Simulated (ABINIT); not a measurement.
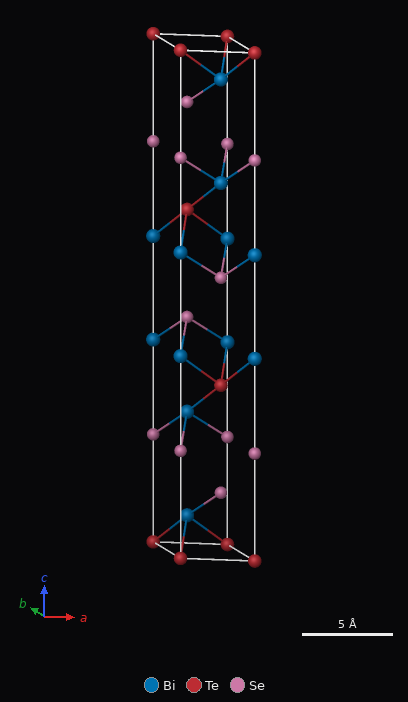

**Figure 1.** The structure (ball-and-stick view of the cell 3 times as large as that of the calculation, set on its symmetry axes, seen slightly off an axis). An atom can appear more than once, as a periodic image. Near neighbours in the periodic cell (some may lie outside the picture): Bi has 3 Se at 2.93 Å and 3 Te at 3.06 Å; Te has 6 Bi at 3.06 Å; Se has 3 Bi at 2.93 Å.

**Band-structure run of Bi2TeSe2 (part 1 of 4)**

System: Bi2TeSe2 (R-3m, 5 atoms in the cell).
Method: Kohn-Sham DFT of a periodic cell, PBEsol, JTH PAW PBE v2.0, no spin polarisation (ABINIT 10.8.3).

The structure derives from an entry of the Crystallography Open Database.

### The input
```
# Datasets: ground state, then fixed potential
ndtset 2

# Pseudopotentials
pp_dirpath "./"
pseudos "Bi.GGA_PBE-JTH.xml, Te.GGA_PBE-JTH.xml, Se.GGA_PBE-JTH.xml"

# Structure
acell 10.0080924811 10.0080924811 10.0080924811 Angstrom
rprim
     0.2089808826     0.1206551688     0.9704480001
    -0.2089808826     0.1206551688     0.9704480001
     0.0000000000    -0.2413103377     0.9704480001
ntypat 3
znucl 83 52 34
natom 5
typat 1 1 2 3 3
xred
     0.6019400000     0.6019400000     0.6019400000
     0.3980600000     0.3980600000     0.3980600000
     0.0000000000     0.0000000000     0.0000000000
     0.7884000000     0.7884000000     0.7884000000
     0.2116000000     0.2116000000     0.2116000000

# Plane-wave basis
ecut 22.0
pawecutdg 44.0
pawxcdev 0

# Exchange and correlation
ixc -116133

# Bands and occupations
occopt 3
tsmear 0.05 eV

# SCF cycle
nstep 100

# Output
iomode 3
prtwf 0
prteig 0
prtebands 0
enunit 1
prtden1 1

# Dataset 1
kptopt1 1
ngkpt1 7 7 7
nshiftk1 1
shiftk1 0.0 0.0 0.0
nband1 29
tolvrs1 1.0e-9

# Dataset 2: bands along G-L-B1
iscf2 -2
getden2 1
nband2 35
nbdbuf2 4
tolwfr2 1.0e-11
kptopt2 -2
ndivsm2 8
prteig2 1
kptbounds2
     0.0000000000     0.0000000000     0.0000000000
     0.5000000000     0.0000000000     0.0000000000
     0.5000000000     0.1769718581    -0.1769718581
```

Run on 1 thread of Arm Neoverse V2, 24 GiB of memory available, shared host.

Launched with:
```bash
abinit run.abi > log 2>&1
```

### What the program printed
```
.Version 10.8.3 of ABINIT
 DATASET    1 : space group R-3 m (#166); Bravais hR (rhombohedral)
================================================================================
 Values of the parameters that define the memory need for DATASET  1.
     intxc =       0    ionmov =       0      iscf =      17    lmnmax =      18
     lnmax =       6     mgfft =      80  mpssoang =       3    mqgrid =    3001
     natom =       5  nloc_mem =       2    nspden =       1   nspinor =       1
    nsppol =       1      nsym =      12    n1xccc =       1    ntypat =       3
    occopt =       3   xclevel =       2
       mpw =        4943          nfft =      512000          nkpt =          44
 PAW method is used; the additional fine FFT grid is defined by:
   mgfftf=       120    nfftf =   1728000
================================================================================
================================================================================

 DATASET    2 : space group R-3 m (#166); Bravais hR (rhombohedral)
================================================================================
 Values of the parameters that define the memory need for DATASET  2.
     intxc =       0    ionmov =       0      iscf =      -2    lmnmax =      18
     lnmax =       6     mgfft =      80  mpssoang =       3    mqgrid =    3001
     natom =       5  nloc_mem =       2    nspden =       1   nspinor =       1
    nsppol =       1      nsym =      12    n1xccc =       1    ntypat =       3
    occopt =       3   xclevel =       2
       mpw =        4917          nfft =      512000          nkpt =          22
 PAW method is used; the additional fine FFT grid is defined by:
   mgfftf=       120    nfftf =   1728000
================================================================================
================================================================================

--------------------------------------------------------------------------------
------------- Echo of variables that govern the present computation ------------
--------------------------------------------------------------------------------
 -outvars: echo values of preprocessed input variables --------
            acell      1.8912553832E+01  1.8912553832E+01  1.8912553832E+01 Bohr
              amu      2.08980370E+02  1.27600000E+02  7.89600000E+01
             ecut      2.20000000E+01 Hartree
           enunit           1
           getden1          0
           getden2          1
             iscf1         17
             iscf2         -2
              ixc     -116133
           jdtset        1    2
           kptopt1          1
           kptopt2         -2
         kptrlatt        7    0    0      0    7    0      0    0    7
          kptrlen1     5.53330707E+01
          kptrlen2     3.00000000E+01
            natom           5
            nband1         29
            nband2         35
           nbdbuf1          0
           nbdbuf2          4
           ndtset           2
           ndivsm1          0
           ndivsm2          8
            ngfft          80      80      80
          ngfftdg         120     120     120
             nkpt1         44
             nkpt2         22
            nstep         100
             nsym          12
           ntypat           3
           occopt           3
        pawecutdg      4.40000000E+01 Hartree
         pawxcdev           0
        prtebands           0
           prteig1          0
           prteig2          1
            prtwf           0
            rprim      2.0898088260E-01  1.2065516880E-01  9.7044800010E-01
                      -2.0898088260E-01  1.2065516880E-01  9.7044800010E-01
                       0.0000000000E+00 -2.4131033770E-01  9.7044800010E-01
           shiftk1     0.00000000E+00  0.00000000E+00  0.00000000E+00
           shiftk2     5.00000000E-01  5.00000000E-01  5.00000000E-01
          spgroup         166
           tolvrs1     1.00000000E-09
           tolvrs2     0.00000000E+00
           tolwfr1     0.00000000E+00
           tolwfr2     1.00000000E-11
           tsmear      1.83746611E-03 Hartree
            typat      1  1  2  3  3
           useylm           1
           xangst     -2.8044215829E-16 -6.0242719166E-10  1.7538725780E+01
                       4.2641525269E-17 -3.9838211811E-10  1.1598274220E+01
                       0.0000000000E+00  0.0000000000E+00  0.0000000000E+00
                      -7.5107603717E-17 -7.8903795102E-10  2.2971610799E+01
                       1.2858701744E-17 -2.1177121640E-10  6.1653891999E+00
            xcart     -5.2995887332E-16 -1.1384224030E-09  3.3143388321E+01
                       8.0580804350E-17 -7.5283309668E-10  2.1917561808E+01
                       0.0000000000E+00  0.0000000000E+00  0.0000000000E+00
                      -1.4193280100E-16 -1.4910656304E-09  4.3410053082E+01
                       2.4299424631E-17 -4.0018960035E-10  1.1650897047E+01
             xred      6.0194000000E-01  6.0194000000E-01  6.0194000000E-01
                       3.9806000000E-01  3.9806000000E-01  3.9806000000E-01
                       0.0000000000E+00  0.0000000000E+00  0.0000000000E+00
                       7.8840000000E-01  7.8840000000E-01  7.8840000000E-01
                       2.1160000000E-01  2.1160000000E-01  2.1160000000E-01
            znucl       83.00000   52.00000   34.00000

================================================================================

 chkinp: Checking input parameters for consistency, jdtset=   1.

 chkinp: Checking input parameters for consistency, jdtset=   2.

================================================================================
== DATASET  1 ==================================================================

--- !DatasetInfo
iteration_state: {dtset: 1, }
dimensions: {natom: 5, nkpt: 44, mband: 29, nsppol: 1, nspinor: 1, nspden: 1, mpw: 4943, }
cutoff_energies: {ecut:  22.0, pawecutdg:  44.0, }
electrons: {nelect:   4.80000000E+01, charge:   0.00000000E+00, occopt:   3.00000000E+00, tsmear:   1.83746611E-03, }
meta: {optdriver: 0, ionmov: 0, optcell: 0, iscf: 17, paral_kgb: 0, }
...

 Real(R)+Recip(G) space primitive vectors, cartesian coordinates (Bohr,Bohr^-1):
 R(1)=  3.9523622  2.2818974 18.3536500  G(1)=  0.1265066  0.0730386  0.0181617
 R(2)= -3.9523622  2.2818974 18.3536500  G(2)= -0.1265066  0.0730386  0.0181617
 R(3)=  0.0000000 -4.5637948 18.3536500  G(3)=  0.0000000 -0.1460773  0.0181617
 Unit cell volume ucvol=  9.9317674E+02 bohr^3
 Angles (23,13,12)=  2.41252721E+01  2.41252721E+01  2.41252721E+01 degrees

 Coarse grid specifications (used for wave-functions):

 getcut: wavevector=  0.0000  0.0000  0.0000  ngfft=  80  80  80
         ecut(hartree)=     22.000   => boxcut(ratio)=   2.00462

 Fine grid specifications (used for densities):

 getcut: wavevector=  0.0000  0.0000  0.0000  ngfft= 120 120 120
         ecut(hartree)=     44.000   => boxcut(ratio)=   2.12504

--- Pseudopotential description ------------------------------------------------
- pspini: atom type   1  psp file is ./Bi.GGA_PBE-JTH.xml
 Pseudopotential format is: paw10
 basis_size (lnmax)=  6 (lmn_size= 18), orbitals=   0   0   1   1   2   2
 Spheres core radius: rc_sph= 2.41230754
 Shapefunction is BESSEL type: shapef(r,l)=aa(1,l)*jl(q(1,l)*r)+aa(2,l)*jl(q(2,l)*r)
 Radius for shape functions =  2.20555141
 Compensation charge density is not taken into account in XC energy/potential

- pspini: atom type   2  psp file is ./Te.GGA_PBE-JTH.xml
 Pseudopotential format is: paw10
 basis_size (lnmax)=  4 (lmn_size=  8), orbitals=   0   0   1   1
 Spheres core radius: rc_sph= 2.31107438
 Shapefunction is SIN type: shapef(r)=[sin(pi*r/rshp)/(pi*r/rshp)]**2
 Radius for shape functions =  2.10488624
 Compensation charge density is not taken into account in XC energy/potential

- pspini: atom type   3  psp file is ./Se.GGA_PBE-JTH.xml
 Pseudopotential format is: paw10
 basis_size (lnmax)=  4 (lmn_size=  8), orbitals=   0   0   1   1
 Spheres core radius: rc_sph= 2.21132333
 Shapefunction is BESSEL type: shapef(r,l)=aa(1,l)*jl(q(1,l)*r)+aa(2,l)*jl(q(2,l)*r)
 Radius for shape functions =  2.00656599
 Compensation charge density is not taken into account in XC energy/potential

   1.09671515E+04                                ecore*ucvol(ha*bohr**3)
--------------------------------------------------------------------------------

================================================================================

--- !BeginCycle
iteration_state: {dtset: 1, }
solver: {iscf: 17, nstep: 100, nline: 4, wfoptalg: 10, }
tolerances: {tolvrs: 1.00E-09, }
...

     iter   Etot(hartree)      deltaE(h)  residm     nres2
 ETOT  1  -167.87206605818    -1.679E+02 1.200E+01 6.106E+01
 ETOT  2  -172.02165353550    -4.150E+00 2.660E-01 1.014E+02
 ETOT  3  -171.95199537032     6.966E-02 7.100E-02 2.971E+01
 ETOT  4  -171.93234421536     1.965E-02 1.887E-02 6.869E+00
 ETOT  5  -171.93001509855     2.329E-03 4.075E-03 2.478E+00
 ETOT  6  -171.92783827174     2.177E-03 4.067E-03 5.868E-02
 ETOT  7  -171.92809755397    -2.593E-04 1.092E-03 4.765E-02
 ETOT  8  -171.92809338371     4.170E-06 9.385E-04 5.416E-03
 ETOT  9  -171.92809513645    -1.753E-06 1.015E-03 1.570E-03
 ETOT 10  -171.92809557457    -4.381E-07 3.967E-04 1.759E-04
 ETOT 11  -171.92809563526    -6.069E-08 6.713E-04 4.249E-05
 ETOT 12  -171.92809563680    -1.539E-09 3.194E-04 9.098E-07
 ETOT 13  -171.92809563812    -1.326E-09 3.666E-04 3.040E-07
 ETOT 14  -171.92809563817    -4.101E-11 2.964E-04 6.669E-08
 ETOT 15  -171.92809563818    -1.140E-11 2.987E-04 6.949E-09
 ETOT 16  -171.92809563819    -1.026E-11 2.615E-04 4.503E-10

 At SCF step   16       nres2   =  4.50E-10 < tolvrs=  1.00E-09 =>converged.

 Cartesian components of stress tensor (hartree/bohr^3)
  sigma(1 1)= -6.12331418E-05  sigma(3 2)=  3.79800026E-13
  sigma(2 2)= -6.12331434E-05  sigma(3 1)=  0.00000000E+00
  sigma(3 3)= -7.00552656E-05  sigma(2 1)=  0.00000000E+00

--- !ResultsGS
iteration_state: {dtset: 1, }
comment   : Summary of ground state results
lattice_vectors:
- [  3.9523622,   2.2818974,  18.3536500, ]
- [ -3.9523622,   2.2818974,  18.3536500, ]
- [  0.0000000,  -4.5637948,  18.3536500, ]
lattice_lengths: [  18.91255,   18.91255,   18.91255, ]
lattice_angles: [ 24.125,  24.125,  24.125, ] # degrees, (23, 13, 12)
lattice_volume:   9.9317674E+02
convergence: {deltae: -1.026E-11, res2:  4.503E-10, residm:  2.615E-04, diffor: null, }
etotal    :  -1.71928096E+02
entropy   :   0.00000000E+00
fermie    :   6.28859812E-02
cartesian_stress_tensor: # hartree/bohr^3
- [ -6.12331418E-05,   0.00000000E+00,   0.00000000E+00, ]
- [  0.00000000E+00,  -6.12331434E-05,   3.79800026E-13, ]
- [  0.00000000E+00,   3.79800026E-13,  -7.00552656E-05, ]
pressure_GPa:   1.8881E+00
xred      :
- [  6.0194E-01,   6.0194E-01,   6.0194E-01, Bi]
- [  3.9806E-01,   3.9806E-01,   3.9806E-01, Bi]
- [  0.0000E+00,   0.0000E+00,   0.0000E+00, Te]
- [  7.8840E-01,   7.8840E-01,   7.8840E-01, Se]
- [  2.1160E-01,   2.1160E-01,   2.1160E-01, Se]
cartesian_forces: # hartree/bohr
- [ -2.67065827E-17,  -7.61111902E-18,  -3.48106173E-02, ]
- [  1.82795486E-17,   7.61111902E-18,   3.48106173E-02, ]
- [  2.80901135E-18,  -0.00000000E+00,  -0.00000000E+00, ]
- [  9.23029328E-19,   1.10555103E-18,  -1.08103625E-02, ]
- [  4.69499337E-18,  -1.10555103E-18,   1.08103625E-02, ]
force_length_stats: {min:   2.80901135E-18, max:   3.48106173E-02, mean:   1.82483919E-02, }
...

 Integrated electronic density in atomic spheres:
 ------------------------------------------------
 Atom  Sphere_radius  Integrated_density
    1        2.41231         12.10286152
    2        2.41231         12.10286152
    3        2.31107          3.19379533
    4        2.21132          3.83436382
    5        2.21132          3.83436382

================================================================================

 ----iterations are completed or convergence reached----

 Mean square residual over all n,k,spin=   81.892E-08; max=  26.146E-05
 reduced coordinates (array xred) for    5 atoms
       0.601940000000      0.601940000000      0.601940000000
       0.398060000000      0.398060000000      0.398060000000
       0.000000000000      0.000000000000      0.000000000000
       0.788400000000      0.788400000000      0.788400000000
       0.211600000000      0.211600000000      0.211600000000
 rms dE/dt=  4.2311E-01; max dE/dt=  6.3890E-01; dE/dt below (all hartree)
    1       0.638901886881      0.638901886881      0.638901886881
    2      -0.638901886881     -0.638901886881     -0.638901886881
    3       0.000000000000      0.000000000000      0.000000000000
    4       0.198409609618      0.198409609618      0.198409609618
    5      -0.198409609618     -0.198409609618     -0.198409609618

 cartesian coordinates (angstrom) at end:
    1     -0.00000000000000    -0.00000000060243    17.53872577957745
    2      0.00000000000000    -0.00000000039838    11.59827421972057
    3      0.00000000000000     0.00000000000000     0.00000000000000
    4     -0.00000000000000    -0.00000000078904    22.97161079944657
    5      0.00000000000000    -0.00000000021177     6.16538919985146

 cartesian forces (hartree/bohr) at end:
    1     -0.00000000000000    -0.00000000000000    -0.03481061725496
    2      0.00000000000000     0.00000000000000     0.03481061725496
    3      0.00000000000000    -0.00000000000000    -0.00000000000000
    4      0.00000000000000     0.00000000000000    -0.01081036247027
    5      0.00000000000000    -0.00000000000000     0.01081036247027
 frms,max,avg= 1.3309861E-02 3.4810617E-02   0.000E+00  0.000E+00  0.000E+00 h/b

 cartesian forces (eV/Angstrom) at end:
    1     -0.00000000000000    -0.00000000000000    -1.79003391059083
    2      0.00000000000000     0.00000000000000     1.79003391059083
    3      0.00000000000000    -0.00000000000000    -0.00000000000000
    4      0.00000000000000     0.00000000000000    -0.55589118876649
    5      0.00000000000000    -0.00000000000000     0.55589118876649
 frms,max,avg= 6.8442057E-01 1.7900339E+00   0.000E+00  0.000E+00  0.000E+00 e/A
 length scales= 18.912553832036 18.912553832036 18.912553832036 bohr
              = 10.008092481100 10.008092481100 10.008092481100 angstroms
 Fermi (or HOMO) energy (eV) =   1.71121   Average Vxc (eV)=  -9.50009
 Eigenvalues (   eV  ) for nkpt=  44  k points:
 kpt#   1, nband= 29, wtk=  0.00292, kpt=  0.0000  0.0000  0.0000 (reduced coord)
 -21.47832  -21.47832  -21.47495  -21.47495  -21.46969  -21.46662  -21.46122  -21.46122
 -21.45670  -21.45670  -12.72245  -11.84058  -10.88162   -8.40688   -6.59829   -0.56907
  -0.51887   -0.38492   -0.38492   -0.03999   -0.03999    0.56414    0.56414    1.49651
   1.91127    2.47569    2.47569    3.76296    4.20655
 prteigrs : prtvol=0 or 1, do not print more k-points.

--- !EnergyTerms
iteration_state     : {dtset: 1, }
comment             : Components of total free energy in Hartree
kinetic             :  1.87051558402479E+01
hartree             :  5.15693639644396E+01
xc                  : -2.15938858038447E+01
Ewald energy        : -1.19211470730717E+02
psp_core            :  1.10424972832360E+01
local_psp           : -1.57420599503565E+02
PAW spherical_terms :  4.49808385683575E+01
internal            : -1.71928100381846E+02
'-kT*entropy'       : -2.74139174832067E-06
total_energy        : -1.71928103123238E+02
total_energy_eV     : -4.67840202062527E+03
...

--- !EnergyTermsDC
iteration_state     : {dtset: 1, }
comment             : '"Double-counting" decomposition of free energy'
band_energy         : -2.01523705094023E+01
Ewald energy        : -1.19211470730717E+02
psp_core            :  1.10424972832360E+01
xc_dc               : -5.72633851424209E+01
PAW spherical_terms :  1.36566362025083E+01
internal            : -1.71928092896796E+02
'-kT*entropy'       : -2.74139174832067E-06
total_energy_dc     : -1.71928095638188E+02
total_energy_dc_eV  : -4.67840181694668E+03
...

--- !EnergyTermsWithPAWCore
iteration_state     : {dtset: 1, }
comment             : 'Components of total free energy, including PAW core contributions'
Total energy        : -5.46992491567599E+04
Total energy DC     : -5.46992491492748E+04
Total energy (eV)   : -1.48844239616974E+06
Total energy DC (eV): -1.48844239596606E+06
...

 Cartesian components of stress tensor (hartree/bohr^3)
  sigma(1 1)= -6.12331418E-05  sigma(3 2)=  3.79800026E-13
  sigma(2 2)= -6.12331434E-05  sigma(3 1)=  0.00000000E+00
  sigma(3 3)= -7.00552656E-05  sigma(2 1)=  0.00000000E+00

-Cartesian components of stress tensor (GPa)         [Pressure=  1.8881E+00 GPa]
- sigma(1 1)= -1.80154123E+00  sigma(3 2)=  1.11741025E-08
- sigma(2 2)= -1.80154128E+00  sigma(3 1)=  0.00000000E+00
- sigma(3 3)= -2.06109707E+00  sigma(2 1)=  0.00000000E+00
```

The PBEsol band structure behind this (5 atoms in its input) took 21 min on one thread of Arm Neoverse V2. The machine was shared, so the time is rough.
